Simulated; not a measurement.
# Zn2SeS: geometry relaxation (part 1 of 2)

Zn2SeS (P3m1, 12 atoms in the cell), computed with DFT PBEsol, scalar-relativistic, plane waves, PAW, no spin polarisation.

The structure derives from an entry of the Crystallography Open Database. It belongs to a series of runs on one base structure; here: superlattice of 3 and 3 planes along [1 1 1]. Figures and captions count atoms from 1; the log counts them from 0 in places.

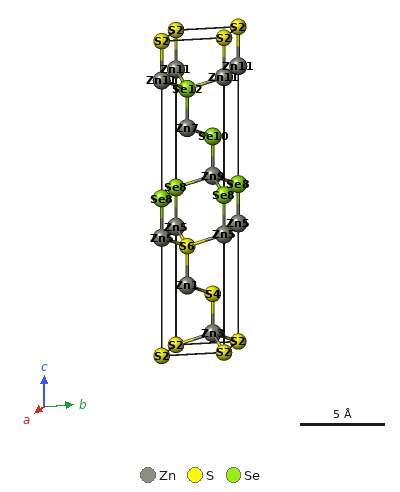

The input geometry (ball-and-stick view of the cell of the calculation, seen slightly off an axis; atoms are numbered from 1 in the order of the input).

The input:
```yaml
crystal:
  lattice:
    - [3.8851779107, 0.0, 0.0]
    - [-1.9425889553, 3.3646627689, 0.0]
    - [0.0, 0.0, 19.0334068823]
  atoms:
    - { symbol: Zn, position: [0.6666666667, 0.3333333333, 0.2083333333] }
    - { symbol: S, position: [0.0, 0.0, 0.0] }
    - { symbol: Zn, position: [0.3333333333, 0.6666666667, 0.0416666667] }
    - { symbol: S, position: [0.3333333333, 0.6666666667, 0.1666666667] }
    - { symbol: Zn, position: [0.0, 0.0, 0.375] }
    - { symbol: S, position: [0.6666666667, 0.3333333333, 0.3333333333] }
    - { symbol: Zn, position: [0.6666666667, 0.3333333333, 0.7083333333] }
    - { symbol: Se, position: [0.0, 0.0, 0.5] }
    - { symbol: Zn, position: [0.3333333333, 0.6666666667, 0.5416666667] }
    - { symbol: Se, position: [0.3333333333, 0.6666666667, 0.6666666667] }
    - { symbol: Zn, position: [0.0, 0.0, 0.875] }
    - { symbol: Se, position: [0.6666666667, 0.3333333333, 0.8333333333] }
basis:
  ecutwfc: 420
kpoints:
  mp_grid: { grid: [12, 12, 2] }
hamiltonian:
  xc: pbesol
scf:
  occupations: { method: gaussian, width: 0.02 }
output:
  forces: true
  stress: true
  eigenvalues: true
  populations: true
relax:
  adjacent_minimum: "off"
  f_tol: 0.01
  max_steps: 45
  cell: { stress_tol: 0.05 }
```

Run on 2 threads of Arm Neoverse V2, 24 GiB of memory available, shared host.

Launched with:
```bash
dft run input.yaml --threads 2 --pin off --max-ram 5120MiB --backend cpu --events-out ev --progress --plain --runs-dir out
```

The program's output:
```
Engine: dft, aarch64-unknown-linux-gnu
Pseudopotentials: kind: paw
Pseudopotential: Zn, paw, valence charge 12, recommended cutoff 420 eV (normal), Zn.paw
Pseudopotential: S, paw, valence charge 6, recommended cutoff 420 eV (normal), S.paw
Pseudopotential: Se, paw, valence charge 16, recommended cutoff 420 eV (normal), Se.paw
Functional definition: PBEsol
  exchange = pbesol_x
  correlation = pbesol_c
Crystal: 12 atoms, lattice volume = 248.811 Å³
Basis set: ecut = 420 eV, 4947 PW (Γ), exchange–correlation on 54×54×256 points (8 copies of the dense FFT grid, shifted against one another)
Bands: 83, of which v1, the nominal top of the filled ones, is band 69 counted from 1 (68 counted from 0)
Symmetry: 6 space group operations
Space group: P3m1 (ITA 156), of the structure as read, at distance tolerance 6.3e-5 Å
k-points: 38 of 288 (time reversal used)
Non-local potential: Zn, projectors of the file, l = 0: 2, l = 1: 2, l = 2: 3, l = 3: 1
Non-local potential: S, projectors of the file, l = 0: 2, l = 1: 2, l = 2: 2
Non-local potential: Se, projectors of the file, l = 0: 2, l = 1: 2, l = 2: 3, l = 3: 1
PAW form: soft (Blöchl's): semilocal exchange-correlation on the pseudo side does not see the compensation charge
PAW frozen core: Zn, regenerated for the run's functional, and the local potential with it (the file was generated under x = pbe(κ = 0.804, μ = 0.2195149727645171), c = pbe(β = 0.06672455060314922))
PAW frozen core: S, regenerated for the run's functional, and the local potential with it (the file was generated under x = pbe(κ = 0.804, μ = 0.2195149727645171), c = pbe(β = 0.06672455060314922))
PAW frozen core: Se, regenerated for the run's functional, and the local potential with it (the file was generated under x = pbe(κ = 0.804, μ = 0.2195149727645171), c = pbe(β = 0.06672455060314922))
PAW one-centre angular grid: Zn, 590 points (default); XC on 64 Gauss nodes
PAW one-centre angular grid: S, 110 points (default); XC on 64 Gauss nodes
PAW one-centre angular grid: Se, 590 points (default); XC on 64 Gauss nodes
Initial density: superposition of atomic densities (neutral atoms: chi_scale 0, normalization atom), corrected by the library's trained network
Initial wavefunctions: pseudopotential atomic-orbital guess
Functional: x = pbesol(κ = 0.804, μ = 0.12345679012345678), c = pbesol(β = 0.046)
SCF iter   1: F=—  HF=-38621.403443 eV  |F-HF|=—  |Δ(HF+E_count)|=         —  Δρ=4.95e-3  dr2=7.31e-2  ethr=1.77e-3  ⟨swp⟩=7.8  Hψ=13549  notcnv=0  defer=30
preconditioner: auto → Resta (q_TF=auto, 2.473 Å⁻¹)  ε∞=6.2  [insulator: Δε(μ)=1.568 eV  Ē_g=10.761 eV  σ=0.020 eV  W_gap=1.00  n_scr=68 (ndim 8)  ℏωp=24.5 eV  f_vac=0.067  D(μ)=0.00/eV (n_scr^D=0)  ε∞_Penn≈6.2]
SCF iter   2: F=—  HF=-38621.383481 eV  |F-HF|=—  |Δ(HF+E_count)|=   2.00e-2  Δρ=1.74e-3  dr2=1.44e-2  ethr=5.30e-5  ⟨swp⟩=2.0  Hψ=5727  notcnv=0  defer=264
SCF iter   3: F=—  HF=-38621.380784 eV  |F-HF|=—  |Δ(HF+E_count)|=   2.70e-3  Δρ=1.38e-3  dr2=3.53e-3  ethr=1.05e-5  ⟨swp⟩=2.1  Hψ=5084  notcnv=0  defer=264
SCF iter   4: F=—  HF=-38621.379630 eV  |F-HF|=—  |Δ(HF+E_count)|=   1.15e-3  Δρ=3.96e-4  dr2=4.62e-4  ethr=2.56e-6  ⟨swp⟩=2.0  Hψ=4748  notcnv=0  defer=264
SCF iter   5: F=—  HF=-38621.379794 eV  |F-HF|=—  |Δ(HF+E_count)|=   1.63e-4  Δρ=1.09e-4  dr2=3.63e-5  ethr=3.35e-7  ⟨swp⟩=2.1  Hψ=4949  notcnv=0  defer=264
SCF iter   6: F=—  HF=-38621.379913 eV  |F-HF|=—  |Δ(HF+E_count)|=   1.19e-4  Δρ=6.18e-5  dr2=6.88e-6  ethr=2.63e-8  ⟨swp⟩=2.0  Hψ=4888  notcnv=0  defer=264
SCF iter   7: F=—  HF=-38621.379914 eV  |F-HF|=—  |Δ(HF+E_count)|=   1.22e-6  Δρ=4.00e-5  dr2=2.38e-6  ethr=4.98e-9  ⟨swp⟩=2.0  Hψ=5489  notcnv=0  defer=264
SCF iter   8: F=—  HF=-38621.379914 eV  |F-HF|=—  |Δ(HF+E_count)|=   2.24e-7  Δρ=1.02e-5  dr2=2.09e-7  ethr=1.73e-9  ⟨swp⟩=2.0  Hψ=4689  notcnv=0  defer=264
SCF iter   9: F=-38621.379914 eV  HF=-38621.379914 eV  |F-HF|=2.71e-9  |Δ(HF+E_count)|=   2.65e-7  Δρ=2.45e-6  dr2=1.58e-8  ethr=7.25e-11  ⟨swp⟩=11.1  Hψ=15292  notcnv=0
SCF 1 converged in 9 iterations: F = -38621.379914 eV  dr2 = 1.58e-8
  greatest PAW one-centre occupation: 1.000 electrons in one spin orbital (limit 2), on the Se atom at site 9 (counted from 0), in its partial waves of l = 2
relax step   1: F+E_penalty+E_count = -38621.37991407 eV  Δ(F+E_penalty+E_count) = +0.000e0 eV  max|allowed force component| = 6.704e-1 eV/Å  Δτ_max = 0.0000 Å  P = +0.341 GPa  Ω = 248.811 Å³  (9 SCF iters, dr2 threshold 1.00e-7 eV, accepted)
Crystal: 12 atoms, lattice volume = 249.622 Å³
Initial density: handed on by an earlier stage of this run
Initial wavefunctions: those handed on with the density
iter 1 solved again at ethr=1.64e-4 eV; its pass at ethr=3.10e-3 eV (dr2=2.27e-1 eV) is discarded
SCF iter   1: F=—  HF=-38621.599842 eV  |F-HF|=—  |Δ(HF+E_count)|=         —  Δρ=1.13e-2  dr2=2.28e-1  ethr=1.64e-4  ⟨swp⟩=2.2  Hψ=13466  notcnv=0
preconditioner: auto → Resta (q_TF=auto, 2.472 Å⁻¹)  ε∞=6.1  [insulator: Δε(μ)=1.469 eV  Ē_g=10.790 eV  σ=0.020 eV  W_gap=1.00  n_scr=68 (ndim 8)  ℏωp=24.4 eV  f_vac=0.055  D(μ)=0.00/eV (n_scr^D=0)  ε∞_Penn≈6.1]
SCF iter   2: F=—  HF=-38621.543116 eV  |F-HF|=—  |Δ(HF+E_count)|=   5.67e-2  Δρ=5.41e-3  dr2=4.45e-2  ethr=1.64e-4  ⟨swp⟩=3.9  Hψ=5853  notcnv=0  defer=7
SCF iter   3: F=—  HF=-38621.534233 eV  |F-HF|=—  |Δ(HF+E_count)|=   8.88e-3  Δρ=1.89e-3  dr2=5.91e-3  ethr=3.23e-5  ⟨swp⟩=3.0  Hψ=6279  notcnv=0  defer=270
SCF iter   4: F=—  HF=-38621.531899 eV  |F-HF|=—  |Δ(HF+E_count)|=   2.33e-3  Δρ=6.95e-4  dr2=1.47e-3  ethr=4.28e-6  ⟨swp⟩=2.0  Hψ=4970  notcnv=0  defer=270
SCF iter   5: F=—  HF=-38621.531797 eV  |F-HF|=—  |Δ(HF+E_count)|=   1.02e-4  Δρ=1.71e-4  dr2=1.57e-4  ethr=1.07e-6  ⟨swp⟩=2.0  Hψ=4704  notcnv=0  defer=270
SCF iter   6: F=—  HF=-38621.531896 eV  |F-HF|=—  |Δ(HF+E_count)|=   9.93e-5  Δρ=6.37e-5  dr2=1.63e-5  ethr=1.14e-7  ⟨swp⟩=2.0  Hψ=5133  notcnv=0  defer=270
SCF iter   7: F=—  HF=-38621.531894 eV  |F-HF|=—  |Δ(HF+E_count)|=   2.26e-6  Δρ=3.73e-5  dr2=3.40e-6  ethr=1.18e-8  ⟨swp⟩=2.0  Hψ=5325  notcnv=0  defer=270
SCF iter   8: F=—  HF=-38621.531895 eV  |F-HF|=—  |Δ(HF+E_count)|=   1.31e-6  Δρ=3.02e-5  dr2=1.41e-6  ethr=8.70e-10  ⟨swp⟩=10.1  Hψ=15356  notcnv=0
SCF iter   9: F=-38621.531895 eV  HF=-38621.531894 eV  |F-HF|=7.33e-8  |Δ(HF+E_count)|=   7.03e-7  Δρ=5.51e-6  dr2=9.43e-8  ethr=8.70e-10  ⟨swp⟩=5.9  Hψ=12843  notcnv=0
SCF 2 converged in 9 iterations: F = -38621.531895 eV  dr2 = 9.43e-8
  greatest PAW one-centre occupation: 1.000 electrons in one spin orbital (limit 2), on the Se atom at site 11 (counted from 0), in its partial waves of l = 2
relax step   2: F+E_penalty+E_count = -38621.53189452 eV  Δ(F+E_penalty+E_count) = -1.520e-1 eV  max|allowed force component| = 2.780e-1 eV/Å  Δτ_max = 0.1583 Å  P = -0.157 GPa  Ω = 249.622 Å³  energy of the carried Pulay correction = -2.909e-4 eV  (9 SCF iters, dr2 threshold 1.20e-6 eV, accepted)
Crystal: 12 atoms, lattice volume = 249.006 Å³
iter 1 solved again at ethr=9.42e-6 eV; its pass at ethr=3.10e-3 eV (dr2=1.30e-2 eV) is discarded
SCF iter   1: F=—  HF=-38621.546024 eV  |F-HF|=—  |Δ(HF+E_count)|=         —  Δρ=2.68e-3  dr2=1.31e-2  ethr=9.42e-6  ⟨swp⟩=2.6  Hψ=12289  notcnv=0  defer=1
preconditioner: auto → Resta (q_TF=auto, 2.473 Å⁻¹)  ε∞=6.2  [insulator: Δε(μ)=1.356 eV  Ē_g=10.774 eV  σ=0.020 eV  W_gap=1.00  n_scr=68 (ndim 8)  ℏωp=24.5 eV  f_vac=0.054  D(μ)=0.00/eV (n_scr^D=0)  ε∞_Penn≈6.2]
SCF iter   2: F=—  HF=-38621.542722 eV  |F-HF|=—  |Δ(HF+E_count)|=   3.30e-3  Δρ=1.31e-3  dr2=2.64e-3  ethr=9.42e-6  ⟨swp⟩=3.2  Hψ=5284  notcnv=0
SCF iter   3: F=—  HF=-38621.542072 eV  |F-HF|=—  |Δ(HF+E_count)|=   6.50e-4  Δρ=3.29e-4  dr2=2.51e-4  ethr=1.91e-6  ⟨swp⟩=2.4  Hψ=5978  notcnv=0  defer=1
SCF iter   4: F=—  HF=-38621.542102 eV  |F-HF|=—  |Δ(HF+E_count)|=   3.03e-5  Δρ=1.76e-4  dr2=9.11e-5  ethr=1.82e-7  ⟨swp⟩=2.0  Hψ=4972  notcnv=0  defer=1
SCF iter   5: F=—  HF=-38621.542082 eV  |F-HF|=—  |Δ(HF+E_count)|=   2.03e-5  Δρ=7.24e-5  dr2=2.13e-5  ethr=6.60e-8  ⟨swp⟩=2.0  Hψ=4138  notcnv=0  defer=1
SCF iter   6: F=—  HF=-38621.542078 eV  |F-HF|=—  |Δ(HF+E_count)|=   3.78e-6  Δρ=2.15e-5  dr2=2.14e-6  ethr=1.54e-8  ⟨swp⟩=2.0  Hψ=5771  notcnv=0  defer=1
SCF iter   7: F=-38621.542077 eV  HF=-38621.542078 eV  |F-HF|=9.62e-8  |Δ(HF+E_count)|=   3.54e-7  Δρ=8.08e-6  dr2=2.34e-7  ethr=8.70e-10  ⟨swp⟩=7.7  Hψ=14346  notcnv=0
SCF 3 converged in 7 iterations: F = -38621.542077 eV  dr2 = 2.34e-7
relax step   3: F+E_penalty+E_count = -38621.54207744 eV  Δ(F+E_penalty+E_count) = -1.018e-2 eV  max|allowed force component| = 4.884e-2 eV/Å  Δτ_max = 0.0468 Å  P = -0.014 GPa  Ω = 249.006 Å³  energy of the carried Pulay correction = -7.021e-5 eV  (7 SCF iters, dr2 threshold 1.20e-6 eV, accepted)
Crystal: 12 atoms, lattice volume = 248.971 Å³
iter 1 solved again at ethr=6.07e-8 eV; its pass at ethr=3.10e-3 eV (dr2=8.37e-5 eV) is discarded
SCF iter   1: F=—  HF=-38621.542420 eV  |F-HF|=—  |Δ(HF+E_count)|=         —  Δρ=2.01e-4  dr2=8.60e-5  ethr=6.07e-8  ⟨swp⟩=3.1  Hψ=12778  notcnv=0
preconditioner: auto → Resta (q_TF=auto, 2.473 Å⁻¹)  ε∞=6.2  [insulator: Δε(μ)=1.329 eV  Ē_g=10.772 eV  σ=0.020 eV  W_gap=1.00  n_scr=68 (ndim 8)  ℏωp=24.5 eV  f_vac=0.054  D(μ)=0.00/eV (n_scr^D=0)  ε∞_Penn≈6.2]
SCF iter   2: F=—  HF=-38621.542390 eV  |F-HF|=—  |Δ(HF+E_count)|=   3.00e-5  Δρ=9.77e-5  dr2=2.05e-5  ethr=6.07e-8  ⟨swp⟩=2.4  Hψ=5088  notcnv=0
SCF iter   3: F=—  HF=-38621.542385 eV  |F-HF|=—  |Δ(HF+E_count)|=   4.96e-6  Δρ=3.38e-5  dr2=2.86e-6  ethr=1.49e-8  ⟨swp⟩=2.0  Hψ=5396  notcnv=0
SCF iter   4: F=—  HF=-38621.542384 eV  |F-HF|=—  |Δ(HF+E_count)|=   8.72e-7  Δρ=1.44e-5  dr2=9.94e-7  ethr=2.07e-9  ⟨swp⟩=2.0  Hψ=4977  notcnv=0
SCF iter   5: F=—  HF=-38621.542384 eV  |F-HF|=—  |Δ(HF+E_count)|=   1.94e-7  Δρ=4.57e-6  dr2=1.61e-7  ethr=7.20e-10  ⟨swp⟩=2.0  Hψ=4840  notcnv=0
SCF iter   6: F=-38621.542383 eV  HF=-38621.542383 eV  |F-HF|=1.28e-8  |Δ(HF+E_count)|=   2.21e-8  Δρ=1.56e-6  dr2=1.31e-8  ethr=1.08e-10  ⟨swp⟩=6.8  Hψ=13161  notcnv=0
SCF 4 converged in 6 iterations: F = -38621.542383 eV  dr2 = 1.31e-8
relax step   4: F+E_penalty+E_count = -38621.54238348 eV  Δ(F+E_penalty+E_count) = -3.060e-4 eV  max|allowed force component| = 5.262e-3 eV/Å  Δτ_max = 0.0035 Å  P = -0.002 GPa  Ω = 248.971 Å³  energy of the carried Pulay correction = -5.740e-5 eV  (6 SCF iters, dr2 threshold 1.49e-7 eV, accepted)
Initial wavefunctions: pseudopotential atomic-orbital guess (no wavefunctions were taken with the density)
iter 1 solved again at ethr=4.68e-8 eV; its pass at ethr=3.10e-3 eV (dr2=6.45e-5 eV) is discarded
SCF iter   1: F=—  HF=-38621.542354 eV  |F-HF|=—  |Δ(HF+E_count)|=         —  Δρ=3.01e-5  dr2=6.26e-8  ethr=4.68e-8  ⟨swp⟩=3.8  Hψ=23853  notcnv=0  defer=1
preconditioner: auto → Resta (q_TF=auto, 2.473 Å⁻¹)  ε∞=6.2  [insulator: Δε(μ)=1.328 eV  Ē_g=10.772 eV  σ=0.020 eV  W_gap=1.00  n_scr=68 (ndim 8)  ℏωp=24.5 eV  f_vac=0.054  D(μ)=0.00/eV (n_scr^D=0)  ε∞_Penn≈6.2]
SCF iter   2: F=—  HF=-38621.542455 eV  |F-HF|=—  |Δ(HF+E_count)|=   1.01e-4  Δρ=1.53e-5  dr2=2.14e-8  ethr=4.54e-11  ⟨swp⟩=2.2  Hψ=5994  notcnv=0
SCF iter   3: F=—  HF=-38621.542460 eV  |F-HF|=—  |Δ(HF+E_count)|=   5.29e-6  Δρ=3.67e-6  dr2=4.12e-9  ethr=1.55e-11  ⟨swp⟩=2.0  Hψ=4939  notcnv=0
SCF iter   4: F=—  HF=-38621.542461 eV  |F-HF|=—  |Δ(HF+E_count)|=   2.95e-7  Δρ=4.73e-7  dr2=9.77e-10  ethr=2.99e-12  ⟨swp⟩=2.0  Hψ=4972  notcnv=0
SCF iter   5: F=—  HF=-38621.542461 eV  |F-HF|=—  |Δ(HF+E_count)|=   1.14e-9  Δρ=4.33e-7  dr2=4.30e-10  ethr=1.00e-12  ⟨swp⟩=2.1  Hψ=4103  notcnv=0
SCF iter   6: F=-38621.542461 eV  HF=-38621.542461 eV  |F-HF|=6.55e-11  |Δ(HF+E_count)|=   3.03e-9  Δρ=1.14e-7  dr2=3.47e-11  ethr=1.00e-12  ⟨swp⟩=3.6  Hψ=12167  notcnv=0
SCF 5 converged in 6 iterations: F = -38621.542461 eV  dr2 = 3.47e-11
relax step   5: F+E_penalty+E_count = -38621.54246072 eV  Δ(F+E_penalty+E_count) = -7.724e-5 eV  max|allowed force component| = 5.282e-3 eV/Å  Δτ_max = 0.0000 Å  P = -0.001 GPa  Ω = 248.971 Å³  stress off target by 3.62e-3 GPa  SCF on the basis re-selected at this cell (its energy is not comparable with the rows above)  (6 SCF iters)
```

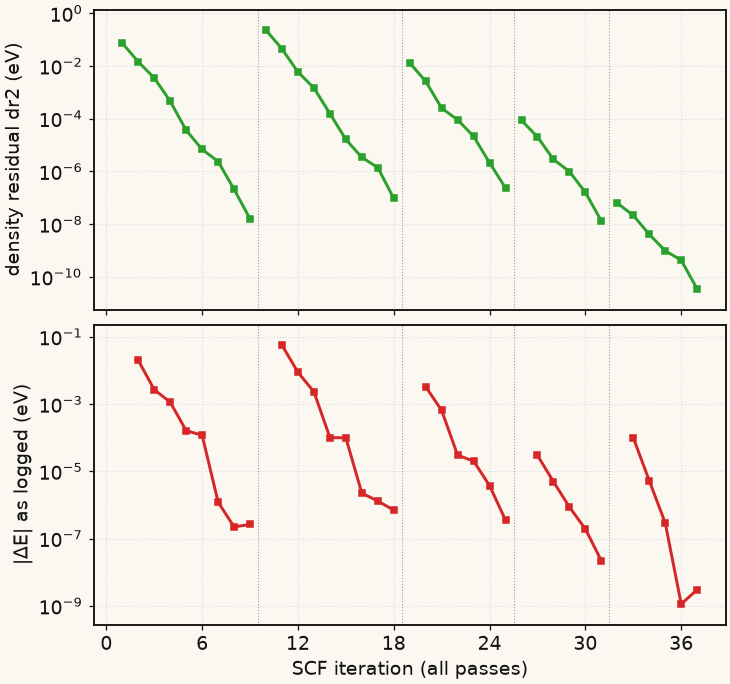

Convergence of the self-consistent field: density residual dr2 and size of the energy change against the SCF iteration. The dotted lines part the SCF passes of the relaxation: geometry steps, rejected trials and re-solves on a re-selected basis. The 5 passes take 6 to 9 iterations each, 37 in all.

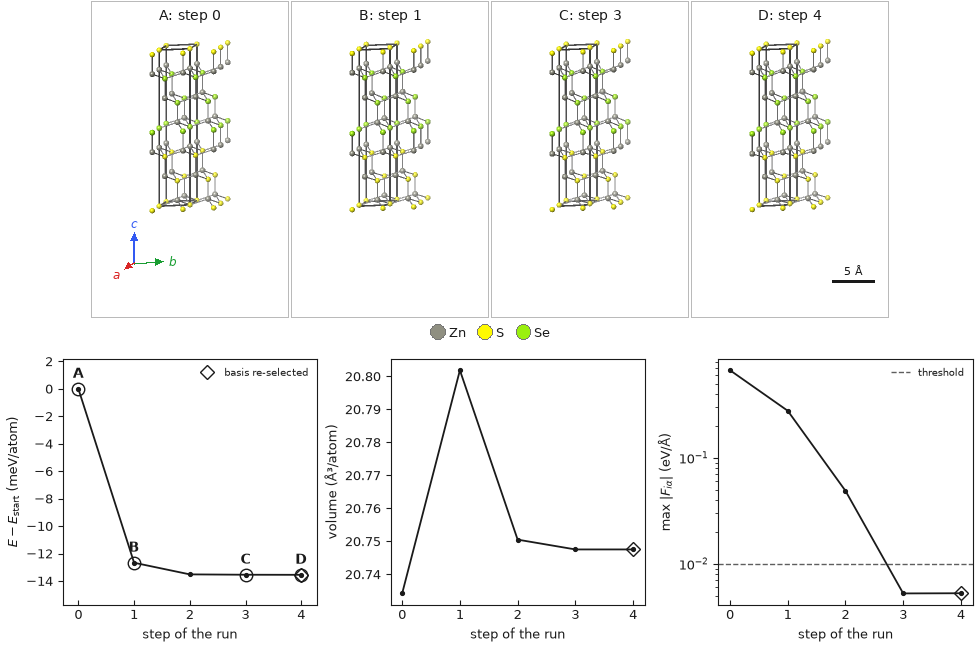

Frames of the relaxation (ball-and-stick view of the cell of the calculation, repeated 2 × 2 × 1, seen slightly off an axis) above the curves, on which the letters mark them (the first geometry is step 0 here and step 1 in the log).

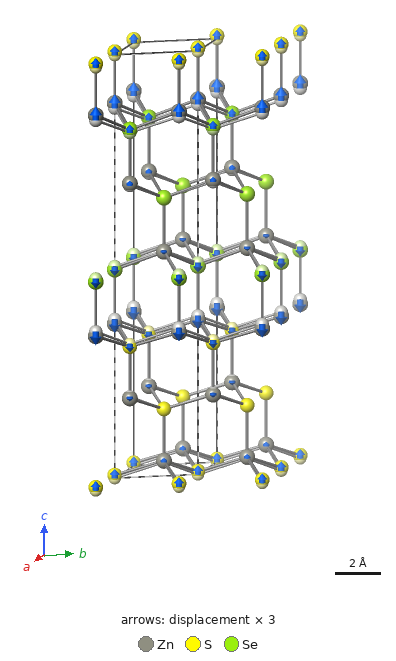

Start (faint) and end (solid) with the displacements as blue arrows, magnified 3 times (ball-and-stick view of the cell of the calculation, repeated 2 × 2 × 1, seen slightly off an axis). The largest moves relative to the cell, 0.21 Å, are those of Zn5 and Zn11. By element the largest moves are Zn 0.21 Å, Se 0.14 Å, S 0.14 Å. The volume changes by +0.1 %, with a = b stay at 3.885 Å, c 19.033 → 19.051 Å (+0.1 %). Among the contacts that change: S2–Zn11 2.379 → 2.316 Å, Zn5–Se8 2.379 → 2.440 Å, Zn1–S6 2.379 → 2.326 Å, Zn7–Se12 2.379 → 2.430 Å. Among the angles that change: Se12–Zn11–Se12 109.5° → 107.4°, Zn11–Se12–Zn11 109.5° → 107.4°. The space group stays P3m1 (No. 156). After 3 geometry steps the energy has fallen by 13.5 meV per atom. Largest force component: 0.67 eV/Å at the start, 0.0053 eV/Å at the end. Pressure: 0.34 GPa at the start and 0.00 GPa at the end. A last SCF at the same geometry on a re-selected plane-wave basis shifts the energy by next to nothing (0.0 meV per atom). (Atoms are counted from 1 in the order of the input.)

The PBEsol cell relaxation behind this (12 atoms in its input) needed 3.8 min (wall time) on 2 threads of Arm Neoverse V2. The machine was shared, so the time is rough. The program was a development build.
